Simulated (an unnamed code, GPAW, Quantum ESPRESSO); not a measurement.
## The (100) face of CsCl-type TiAl (slab Ti2Al3): surface electronic structure

How far below the vacuum do the levels of the (100) face of CsCl-type TiAl (slab Ti2Al3) lie, and where along the normal do they sit?

Program: unnamed code, Quantum ESPRESSO 7.5 and GPAW 26.7.0. Level of theory: DFT, LDA, plane-wave PAW, default files, scalar-relativistic, in the first sound run; inputs show where later runs differ. Results are calculated unless marked as measured.

## (1) The structure

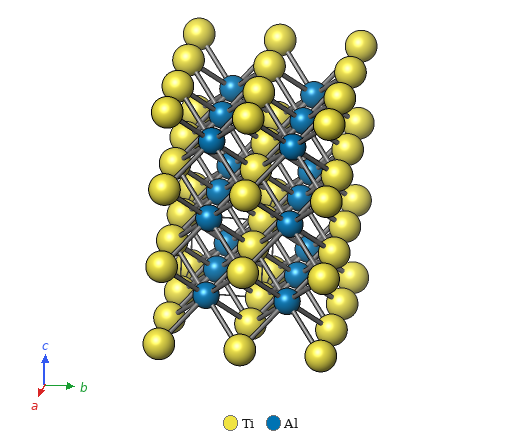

The starting structure, seen slightly off an axis (titanium yellow, aluminium blue). 3×2×3 cells are drawn. Some periodic images of atoms are drawn too.

As a file:

```cif
data_structure
_symmetry_space_group_name_H-M 'P 1'
_symmetry_Int_Tables_number 1
_cell_length_a 3.1791
_cell_length_b 3.1791
_cell_length_c 3.1791
_cell_angle_alpha 90.000
_cell_angle_beta 90.000
_cell_angle_gamma 90.000
_cell_volume 32.13
loop_
_atom_site_label
_atom_site_type_symbol
_atom_site_fract_x
_atom_site_fract_y
_atom_site_fract_z
_atom_site_occupancy
Ti1 Ti 0.00000 0.00000 0.00000 1
Al2 Al 0.50000 0.50000 0.50000 1
```

## (2) The crystal that the slab is cut from

The crystal itself, as given and without relaxation, is the reference for what the surface changes.

The input, input.yaml:

```yaml
crystal:
  lattice:
    - [3.179064, 0.0, 0.0]
    - [0.0, 3.179064, 0.0]
    - [0.0, 0.0, 3.179064]
  atoms:
    - { symbol: Ti, position: [0.0, 0.0, 0.0] }
    - { symbol: Al, position: [0.5, 0.5, 0.5] }
kpoints:
  mp_grid: { grid: [12, 12, 12] }
scf:
  occupations: { method: fermi_dirac, width: 0.05 }
  n_extra_bands: 12
hamiltonian:
  xc: lda
  pseudopotentials: { kind: paw }
output:
  forces: true
  stress: true
  efg: { contact_densities: true }
  dos:
    projected: true
    de: 0.05
    e_range: [-30, 12]
    nscf_kmesh: { grid: [18, 18, 18] }
```

Command:

```
$ dft run input.yaml --threads 8 --pin off --max-ram 14336MiB --backend cpu --events-out ev --progress --plain --runs-dir out
```

Numbers of over 12 decimals in the logs are rounded to 6 here.

Output:

```text
scf.n_extra_bands = 12 over 8 filled bands (N_el = 15.0): the run solves 20 bands
Engine: dft, aarch64-unknown-linux-gnu
Pseudopotentials: kind: paw
Pseudopotential: Ti, paw, valence charge 12, recommended cutoff 420 eV (normal), Ti.paw
Pseudopotential: Al, paw, valence charge 3, recommended cutoff 420 eV (normal), Al.paw
Functional definition: SPW92
  exchange = slater_x
  correlation = pw_c
Crystal: 2 atoms, lattice volume = 32.129 Å³
Basis set: ecut = 420 eV, 619 PW (Γ)
Bands: 20, of which v1, the nominal top of the filled ones, is band 8 counted from 1 (7 counted from 0)
Symmetry: 48 space group operations
Space group: Pm-3m (ITA 221), of the structure as read, at distance tolerance 3.2e-5 Å
k-points: 84 of 1728
Non-local potential: Ti, projectors of the file, l = 0: 3, l = 1: 2, l = 2: 3, l = 3: 1
Non-local potential: Al, projectors of the file, l = 0: 2, l = 1: 2, l = 2: 1
PAW form: soft (Blöchl's): semilocal exchange-correlation on the pseudo side does not see the compensation charge
PAW frozen core: Ti, regenerated for the run's functional, and the local potential with it (the file was generated under x = pbe(κ = 0.804, μ = 0.219515), c = pbe(β = 0.066725))
PAW frozen core: Al, regenerated for the run's functional, and the local potential with it (the file was generated under x = pbe(κ = 0.804, μ = 0.219515), c = pbe(β = 0.066725))
PAW one-centre angular grid: Ti, 590 points (default); XC on 64 Gauss nodes
PAW one-centre angular grid: Al, 110 points (default); XC on 64 Gauss nodes
Initial density: superposition of atomic densities (neutral atoms: chi_scale 0, normalization atom), corrected by the library's trained network
Initial wavefunctions: pseudopotential atomic-orbital guess
Functional: x = slater, c = lda
SCF iter   1: F=—  HF=-2963.721733 eV  |F-HF|=—  |Δ(HF+E_count)|=         —  Δρ=7.86e-3  dr2=3.13e-2  ethr=1.77e-3  ⟨swp⟩=5.0  Hψ=7428  notcnv=0  defer=123
preconditioner: auto → none  [metal: Δε(μ)=0.008 eV  Ē_g=11.732 eV  σ=0.050 eV  W_gap=0.04  n_scr=6 (ndim 8)  ℏωp=17.3 eV  f_vac=0.000  D(μ)=2.78/eV (n_scr^D=32)  sad-step TF]
SCF iter   2: F=—  HF=-2963.718942 eV  |F-HF|=—  |Δ(HF+E_count)|=   2.79e-3  Δρ=5.97e-3  dr2=1.98e-2  ethr=2.09e-4  ⟨swp⟩=1.0  Hψ=2352  notcnv=0  defer=288
SCF iter   3: F=—  HF=-2963.714523 eV  |F-HF|=—  |Δ(HF+E_count)|=   4.42e-3  Δρ=9.52e-4  dr2=3.67e-4  ethr=1.32e-4  ⟨swp⟩=2.0  Hψ=1938  notcnv=0  defer=288
SCF iter   4: F=—  HF=-2963.714467 eV  |F-HF|=—  |Δ(HF+E_count)|=   5.60e-5  Δρ=6.91e-5  dr2=1.03e-6  ethr=2.45e-6  ⟨swp⟩=1.7  Hψ=1471  notcnv=0  defer=288
SCF iter   5: F=—  HF=-2963.714466 eV  |F-HF|=—  |Δ(HF+E_count)|=   1.36e-6  Δρ=1.51e-5  dr2=4.50e-8  ethr=6.89e-9  ⟨swp⟩=2.0  Hψ=1994  notcnv=0  defer=288
SCF iter   6: F=-2963.714466 eV  HF=-2963.714466 eV  |F-HF|=9.90e-10  |Δ(HF+E_count)|=   6.89e-9  Δρ=2.05e-6  dr2=1.27e-9  ethr=3.00e-10  ⟨swp⟩=5.4  Hψ=6581  notcnv=0
SCF 1 converged in 6 iterations: F = -2963.714466 eV  dr2 = 1.27e-9
  greatest PAW one-centre occupation: 0.999 electrons in one spin orbital (limit 2), on the Ti atom at site 0 (counted from 0), in its partial waves of l = 0
NSCF: frozen V_eff on 220 k-points
SCF converged after 6 iterations
Free energy (F): -2963.714466 eV
Harris-Foulkes:  -2963.714466 eV  (|F-HF|=9.90e-10)
Internal energy: -2963.692217 eV  (E = F + TS)
E sigma→0 (E₀):  -2963.703342 eV
Entropy (-TS):   -0.022249 eV (-11.124 meV/atom)
Fermi energy:    11.166006 eV
--- Per-component energies (eV) ---
  E_band       = -163.664256
  E_kinetic    = 296.372001
  E_local      = -1026.233962  (includes V_loc(G=0)·N_el)
  E_nonlocal   = 23.879316
  E_hartree    = 435.059562
  E_xc         = -136.362598
  E_vxc        = -151.400701  (∫ρ·V_xc dr)
  E_paw        = -1442.874488  (= ΣΔE_a)
  E_vpaw       = -176.398660  (= ΣTr[D̂ρ^β])
  E_aug_tail   = 0.000105  (compensation charges beyond the density's cutoff)
  E_ewald      = -1113.913820
  E_core_change = 0.381667  (= ΣΔE_core)
  E_smearing   = -0.022249  (= −TS)
  E_closure    = -0.000000  (closes the sum)
  Σ components = -2963.714466   (vs F -2963.714466, Δ=0.00e0)
--- Forces (eV/Å), atoms counted from 1 ---
  atom   1  Ti    -0.00000000     0.00000000     0.00000000
  atom   2  Al     0.00000000     0.00000000     0.00000000
  max |Σ_I F_I| component: 7.56e-31 eV/Å
--- Stress (GPa, compression-positive) ---
       -5.837134      -0.000000       0.000000
        0.000000      -5.837134       0.000000
        0.000000       0.000000      -5.837134
  P = ⅓ Tr σ = -5.8371 GPa (-58.371 kbar)
--- PAW observables at the nuclei: V_zz in 10²¹ V/m², potentials from the cell's mean, atoms counted from 1 ---
  atom   1  Ti V_zz =    +0.000000   η = 0.0000   by run symmetry: forbidden
            electrostatic potential = -2529.638330 V   contact ρ = 56418.795229 e/Å³
  atom   2  Al V_zz =    +0.000000   η = 0.0000   by run symmetry: forbidden
            electrostatic potential = -1233.243159 V   contact ρ = 9985.858086 e/Å³
--- Band table (eV; the first three rows and the last of 84) ---
  k-point 0: bands = [... 4 lower, 1.9610, 9.7502, 9.7502, 12.9175, 12.9175, 12.9175, 15.5796, 15.5796, ... 8 higher]
  k-point 1: bands = [... 4 lower, 2.0719, 9.6956, 9.7994, 12.7310, 12.7310, 12.9309, 15.1265, 15.8468, ... 8 higher]
  k-point 2: bands = [... 4 lower, 2.4001, 9.4461, 9.9390, 12.3283, 12.3283, 12.9677, 14.3548, 16.4959, ... 8 higher]
  k-point 83: bands = [... 4 lower, 8.0905, 8.0905, 8.0905, 11.7202, 13.9723, 13.9723, 14.1462, 14.1462, ... 8 higher]
```

Run time: 2.4 s. Hardware: 8 threads of Arm Neoverse N1, shared host; peak memory 0.39 GiB.

This step gave:

- free energy: -2963.7145 eV
- energy at zero smearing: -2963.7033 eV
- smearing term TS: 0.02225 eV
- Fermi energy: 11.17 eV
- symmetry operations: 48
- pressure: -5.837 GPa
- zero of energy: Fermi level
- share of occupied states in no projected shell: 0.0128 of the occupied states in the window
- DOS at the Fermi level: 2.8 states/eV/cell

The DOS has structure finer than the step of the table below, so its rows give means over 1 eV, whole bins alone (the curve runs from -10.7 to 11.9 eV). Peaks (eV: height): total 0.0: 2.86, 0.6: 3.80, 0.9: 4.87, 2.9: 4.97; Ti 3d 0.0: 2.39, 0.6: 3.21, 0.9: 4.23, 2.9: 3.89; Al 3p -2.8: 0.951, -2.0: 0.798, 2.9: 0.709, 6.6: 0.839; Al 3s -6.0: 0.366, 4.5: 0.673; Ti 4s -2.8: 0.128, 0.0: 0.139, 4.7: 0.327, 8.0: 0.210.

* holds the states left over by the projection beside any projected weight of its own. The DOS by E, zero at the Fermi level; means over each step; values in states/eV/cell:

| E (eV) | total | Ti 3d | Al 3p | Al 3s | Ti 4s | Ti 4p* |
| --- | --- | --- | --- | --- | --- | --- |
| -10 | 0 | 0 | 0 | 0 | 0 | 0 |
| -9 | 0.0768 | 1.3e-4 | 0.00575 | 0.0239 | 0.0465 | 4.5e-4 |
| -8 | 0.239 | 0.00315 | 0.0421 | 0.0812 | 0.110 | 0.00321 |
| -7 | 0.378 | 0.0180 | 0.0942 | 0.148 | 0.109 | 0.00782 |
| -6 | 0.631 | 0.0849 | 0.158 | 0.302 | 0.0710 | 0.0158 |
| -5 | 0.591 | 0.187 | 0.147 | 0.221 | 0.0283 | 0.00914 |
| -4 | 0.462 | 0.123 | 0.202 | 0.0708 | 0.0595 | 0.00649 |
| -3 | 1.19 | 0.437 | 0.577 | 0.0664 | 0.0927 | 0.0195 |
| -2 | 1.38 | 0.659 | 0.636 | 0.0367 | 0.0179 | 0.0325 |
| -1 | 1.16 | 0.869 | 0.231 | 0.00444 | 0.0250 | 0.0329 |
| 0 | 2.33 | 1.94 | 0.218 | 0.0172 | 0.0950 | 0.0592 |
| 1 | 2.98 | 2.52 | 0.249 | 0.0311 | 0.0418 | 0.132 |
| 2 | 0.650 | 0.482 | 0.0516 | 0.0432 | 0.00571 | 0.0669 |
| 3 | 1.84 | 1.30 | 0.324 | 0.139 | 0.0360 | 0.0420 |
| 4 | 0.745 | 0.260 | 0.205 | 0.204 | 0.0230 | 0.0529 |
| 5 | 1.54 | 0.420 | 0.387 | 0.349 | 0.223 | 0.160 |
| 6 | 1.10 | 0.206 | 0.452 | 0.106 | 0.140 | 0.199 |
| 7 | 1.32 | 0.220 | 0.620 | 0.0300 | 0.170 | 0.277 |
| 8 | 1.30 | 0.0987 | 0.477 | 0.0180 | 0.189 | 0.516 |
| 9 | 0.939 | 0.0447 | 0.141 | 0.00616 | 0.0925 | 0.655 |
| 10 | 0.992 | 0.0316 | 0.105 | 0.0108 | 0.0625 | 0.782 |
| 11 | 1.28 | 0.0261 | 0.120 | 0.0102 | 0.0746 | 1.05 |

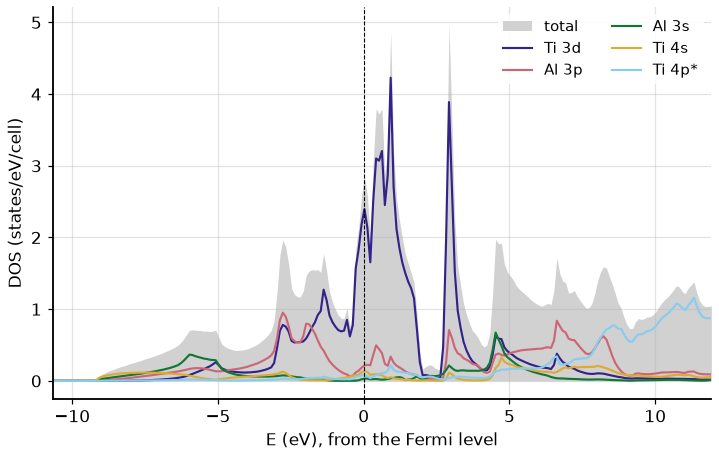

DOS against E.

Recipe: projected DOS times atomic cross section and asymmetry factor (linear light, 30° from the polarisation), occupied states only, Fermi edge at 20 K, a Lorentzian width of 0.1 eV growing by 0.05 eV per eV of binding energy, and a resolution of 0.1 eV. Curves are cut 10 eV under the photon energy, above any shell that the free atom's threshold puts out of reach, or at the lower edge of the window: 10.7 eV at 21.2 eV, 10.7 eV at 150 eV, 10.7 eV at 1253.6 eV, 10.7 eV at 1486.7 eV and 10.7 eV at 5950 eV. Matrix elements of the solid and inelastic losses aren't modelled, nor non-dipole terms, which matter above 3 keV.

Share of each shell in the spectrum's area (%), by photon energy:

| shell | 21.2 eV | 150 eV | 1253.6 eV | 1486.7 eV | 5950 eV |
| --- | --- | --- | --- | --- | --- |
| Ti 4s | 1.2 | 1.6 | 16.5 | 18.9 | 36.7 |
| Ti 3d | 93.8 | 85.1 | 31.2 | 25.8 | 3.0 |
| Al 3s | 3.5 | 5.7 | 42.1 | 46.0 | 57.6 |
| Al 3p | 1.4 | 7.4 | 9.2 | 8.3 | 2.2 |

At this lattice the functional leaves a pressure of -5.8 GPa, which narrows the bands against the functional's own equilibrium. At the Fermi level the DOS is 2.80 states/eV a cell, and on the broadened curves Ti 3d holds 84 % of the total there.

## (3) Relaxation

System of this step: Ti2Al3. The cell holds 5 atoms: 3 Al and 2 Ti. Cell: a = 3.179 Å, b = 3.179 Å, c = 20.358 Å, α = 90.0°, β = 90.0°, γ = 90.0°. It derives from TiAl. How the cell was made: not stoichiometric; both faces alike. Regions: L1, 1 atom (1 Al); L2, 1 atom (1 Ti); L3, 1 atom (1 Al); rest, 2 atoms (1 Ti and 1 Al). Vacuum lies along c.

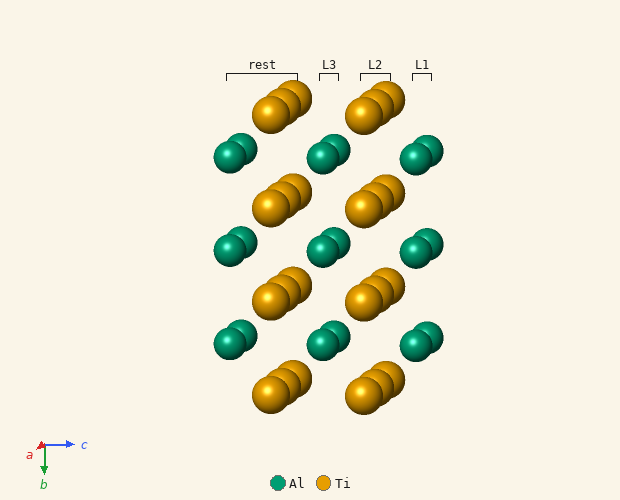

The cell of this step (aluminium teal, titanium orange). 2×3×1 cells are drawn. Some periodic images of atoms are drawn too.

The cut or typed positions aren't at rest, and spectra shift with geometry, so the relaxation comes first. 1 atoms are held to stand for the bulk.

The input, input.yaml:

```yaml
crystal:
  lattice:
    - [3.179064, 0.0, 0.0]
    - [0.0, 3.179064, 0.0]
    - [0.0, 0.0, 20.358128]
  atoms:
    - { symbol: Al, position: [0.5, 0.5, 0.65615699] }
    - { symbol: Ti, position: [1.0, 1.0, 0.578078495] }
    - { symbol: Al, position: [0.5, 0.5, 0.5] }
    - { symbol: Ti, position: [1.0, 1.0, 0.421921505] }
    - { symbol: Al, position: [0.5, 0.5, 0.34384301] }
kpoints:
  mp_grid: { grid: [10, 10, 1] }
scf:
  occupations: { method: fermi_dirac, width: 0.05 }
  n_extra_bands: 8
hamiltonian:
  xc: lda
  pseudopotentials: { kind: paw }
output:
  forces: true
  write_potential: true
  volumetric_format: []
relax:
  f_tol: 0.03
  max_steps: 45
  constraints: [{ sites: [2] }]
```

Output:

```text
[...]
Crystal: 5 atoms, lattice volume = 205.748 Å³
Basis set: ecut = 420 eV, 4037 PW (Γ)
Bands: 25, of which v1, the nominal top of the filled ones, is band 17 counted from 1 (16 counted from 0)
Symmetry: 16 space group operations
[...]
k-points: 21 of 100
[...]
SCF iter   1: F=—  HF=-6438.882686 eV  |F-HF|=—  |Δ(HF+E_count)|=         —  Δρ=6.44e-3  dr2=4.85e-1  ethr=1.77e-3  ⟨swp⟩=8.2  Hψ=2854  notcnv=0
[...]
SCF iter   6: F=-6438.842595 eV  HF=-6438.842595 eV  |F-HF|=1.05e-7  |Δ(HF+E_count)|=   1.65e-6  Δρ=1.70e-5  dr2=6.55e-7  ethr=1.80e-8  ⟨swp⟩=9.0  Hψ=3906  notcnv=0
SCF 1 converged in 6 iterations: F = -6438.842595 eV  dr2 = 6.55e-7
[...]
relax step   1: F+E_penalty+E_count = -6438.84259472 eV  Δ(F+E_penalty+E_count) = +0.000e0 eV  max|allowed force component| = 7.738e-1 eV/Å  Δτ_max = 0.0000 Å  (6 SCF iters, dr2 threshold 2.25e-5 eV, accepted)
[...]
iter 1 solved again at ethr=1.04e-3 eV; its pass at ethr=3.10e-3 eV (dr2=3.43e-1 eV) is discarded
[...]
SCF iter   5: F=-6438.997916 eV  HF=-6438.997920 eV  |F-HF|=4.05e-6  |Δ(HF+E_count)|=   5.78e-6  Δρ=8.43e-5  dr2=2.07e-5  ethr=1.13e-7  ⟨swp⟩=10.6  Hψ=4491  notcnv=0
SCF 2 converged in 5 iterations: F = -6438.997916 eV  dr2 = 2.07e-5
relax step   2: F+E_penalty+E_count = -6438.99791592 eV  Δ(F+E_penalty+E_count) = -1.553e-1 eV  max|allowed force component| = 3.201e-1 eV/Å  Δτ_max = 0.1981 Å  (5 SCF iters, dr2 threshold 3.74e-5 eV, accepted)
SCF iter   1: F=—  HF=-6439.064579 eV  |F-HF|=—  |Δ(HF+E_count)|=         —  Δρ=5.30e-3  dr2=4.07e-1  ethr=2.61e-3  ⟨swp⟩=3.7  Hψ=1474  notcnv=0  defer=3
[...]
SCF iter   6: F=-6439.015384 eV  HF=-6439.015377 eV  |F-HF|=7.25e-6  |Δ(HF+E_count)|=   3.07e-5  Δρ=3.57e-5  dr2=2.11e-6  ethr=1.94e-8  ⟨swp⟩=11.8  Hψ=3964  notcnv=0
SCF 3 converged in 6 iterations: F = -6439.015384 eV  dr2 = 2.11e-6
relax step   3: F+E_penalty+E_count = -6439.01538446 eV  Δ(F+E_penalty+E_count) = -1.747e-2 eV  max|allowed force component| = 3.691e-2 eV/Å  Δτ_max = 0.0732 Å  (6 SCF iters, dr2 threshold 6.40e-6 eV, accepted)
SCF iter   1: F=—  HF=-6439.017139 eV  |F-HF|=—  |Δ(HF+E_count)|=         —  Δρ=8.60e-4  dr2=1.04e-2  ethr=3.60e-4  ⟨swp⟩=2.3  Hψ=1121  notcnv=0  defer=6
[...]
SCF iter   6: F=-6439.016080 eV  HF=-6439.016080 eV  |F-HF|=2.84e-7  |Δ(HF+E_count)|=   9.79e-7  Δρ=4.15e-6  dr2=2.39e-8  ethr=3.03e-10  ⟨swp⟩=10.4  Hψ=3383  notcnv=0
SCF 4 converged in 6 iterations: F = -6439.016080 eV  dr2 = 2.39e-8
relax step   4: F+E_penalty+E_count = -6439.01607989 eV  Δ(F+E_penalty+E_count) = -6.954e-4 eV  max|allowed force component| = 4.631e-3 eV/Å  Δτ_max = 0.0132 Å  (6 SCF iters, accepted)
NSCF: frozen V_eff on 21 k-points
the band table was solved once a step of the walk had ended and its energy, with any forces and stress, was formed, with the checks that follow a solve (3285 applications of the Hamiltonian). They found nothing against the state; the energy, forces and stress were not computed again (output.eigenvalues in the input reference)
WARN: The output density's exchange-correlation potential varies sharply where the density is thin. Do not read a vacuum level from v_tot or v_xc, or from such a field of the output density. On a cell that repeats whose density bears no net charge and no dipole along the vacuum's axis use v_es (v_loc + v_h of the components); under efield.dipole_correction with no amplitude use v_es + v_field, which holds any externa [...]
SCF converged after 6 iterations
Free energy (F): -6439.016080 eV
[...]
Internal energy: -6438.963586 eV  (E = F + TS)
E sigma→0 (E₀):  -6438.989833 eV
Entropy (-TS):   -0.052494 eV (-10.499 meV/atom)
Fermi energy:    1.979036 eV
[...]
--- Forces (eV/Å), atoms counted from 1 ---
  atom   1  Al     0.00000000     0.00000000     0.00122419
  atom   2  Ti     0.00000000     0.00000000     0.00463105
  atom   3  Al    -0.00000000    -0.00000000     0.00000000
  atom   4  Ti     0.00000000     0.00000000    -0.00463105
  atom   5  Al     0.00000000     0.00000000    -0.00122419
  max |Σ_I F_I| component: 1.30e-18 eV/Å
--- Band table (eV; the first three rows and the last of 21) ---
  k-point 0: bands = [... 13 lower, 0.6271, 1.1438, 2.3573, 2.3573, 3.0477, 3.2772, 3.2772, 3.3442, ... 4 higher]
  k-point 1: bands = [... 13 lower, 0.5785, 1.1391, 2.0849, 2.3989, 2.9759, 3.2106, 3.2881, 3.4881, ... 4 higher]
  k-point 2: bands = [... 13 lower, 0.4079, 0.9713, 1.6129, 2.5051, 2.5568, 2.9696, 3.1482, 3.3978, ... 4 higher]
  k-point 20: bands = [... 13 lower, 0.2471, 0.4793, 0.4793, 1.2909, 2.3632, 3.1909, 3.3046, 3.7982, ... 4 higher]
--- Relaxed structure (4 steps of the walk, 4 accepted, 0 SCFs on fresh bases) ---
  F+E_penalty+E_count = -6439.01607989 eV   max|allowed force component| = 4.631e-3 eV/Å
  atoms:
    - { symbol: Al, position: [0.5, 0.5, 0.643862] }
    - { symbol: Ti, position: [1.0, 1.0, 0.574775] }
    - { symbol: Al, position: [0.5, 0.5, 0.5] }
    - { symbol: Ti, position: [1.0, 1.0, 0.425225] }
    - { symbol: Al, position: [0.5, 0.5, 0.356138] }
```

Elapsed: 5.3 s, on 8 threads; peak memory 0.65 GiB.

Step by step:

| step | energy less that of the first step (eV) | largest force component (eV/Å) |
| --- | --- | --- |
| 1 | 0.0000 | 0.7738 |
| 2 | -0.1553 | 0.3201 |
| 3 | -0.1728 | 0.0369 |
| 4 | -0.1735 | 0.0046 |

The run keeps the 16 symmetry operations that it works with, so distortions that break them were not tested.

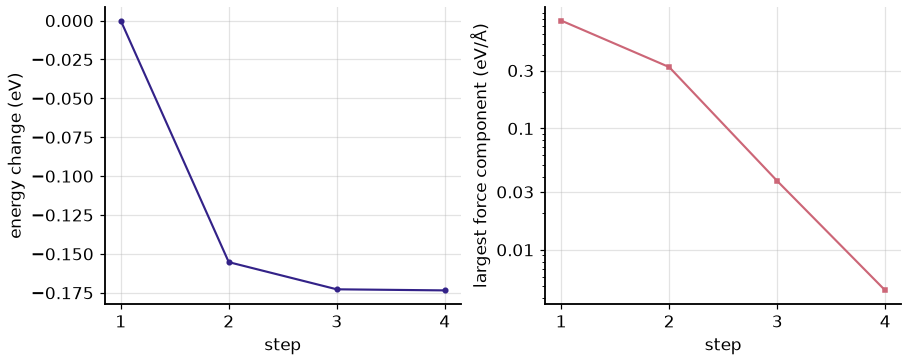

Energy and largest force along the relaxation.

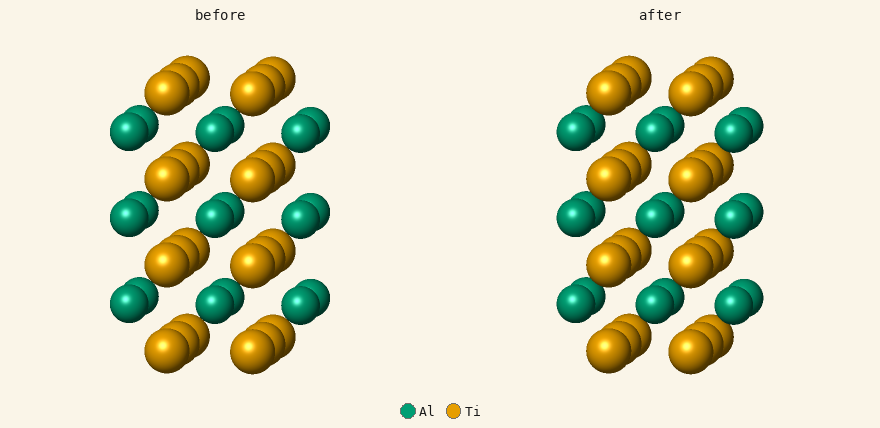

Before and after, at one scale.

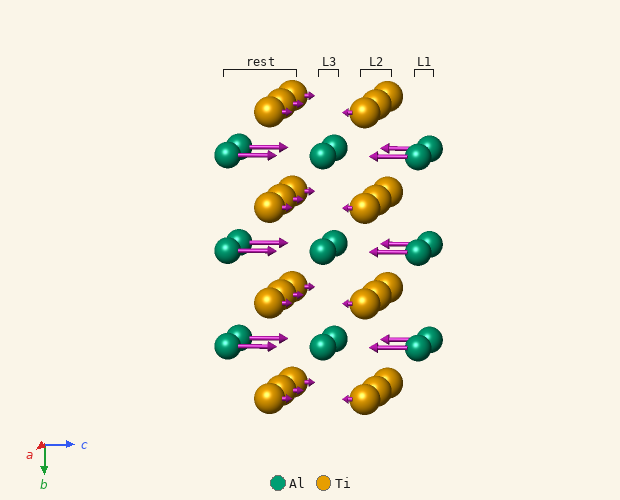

Displacements in the relaxation, exaggerated; the longest in the cell stands for 0.25 Å. 2×3×1 cells are drawn. Some periodic images of atoms are drawn too.

The atoms that moved most (Å):

| atom | dx | dy | dz | length |
| --- | --- | --- | --- | --- |
| Al5 | 0.000 | 0.000 | 0.250 | 0.250 |
| Al1 | 0.000 | 0.000 | -0.250 | 0.250 |
| Ti4 | 0.000 | 0.000 | 0.067 | 0.067 |
| Ti2 | 0.000 | 0.000 | -0.067 | 0.067 |

The relaxed structure:

```xyz
5
Lattice="3.1791 0.0000 0.0000 0.0000 3.1791 0.0000 0.0000 0.0000 20.3581" Properties=species:S:1:pos:R:3
Al    1.5895    1.5895   13.1078
Ti    3.1791    3.1791   11.7013
Al    1.5895    1.5895   10.1791
Ti    3.1791    3.1791    8.6568
Al    1.5895    1.5895    7.2503
```

This step gave:

```
free energy               : -6439.0161 eV
energy at zero smearing   : -6438.9898 eV
smearing term TS          : 0.05249 eV
Fermi energy              : 1.979 eV
symmetry operations       : 16
work function, upper face : 3.525 eV
work function, lower face : 3.525 eV
```

The relaxation ends 35 meV an atom lower, with a largest force component of 0.0046 eV/Å on the free atoms.

(Continued in part 2 of 7.)

[Logs are printed without paths, hosts, clocks, repeated set-up lines and the standing remarks that a program may print on its own settings, such as how far it seeks lower states.]

[Hosts, paths, dates, database ids (printed as entryN), source tags and the programs' standing remarks are cut or masked in the printed files.]

[Maps of the electrostatic potential energy from the unnamed code leave out the sawtooth potential of an applied field or a dipole correction, so their vacuum need not be flat; work functions include it.]
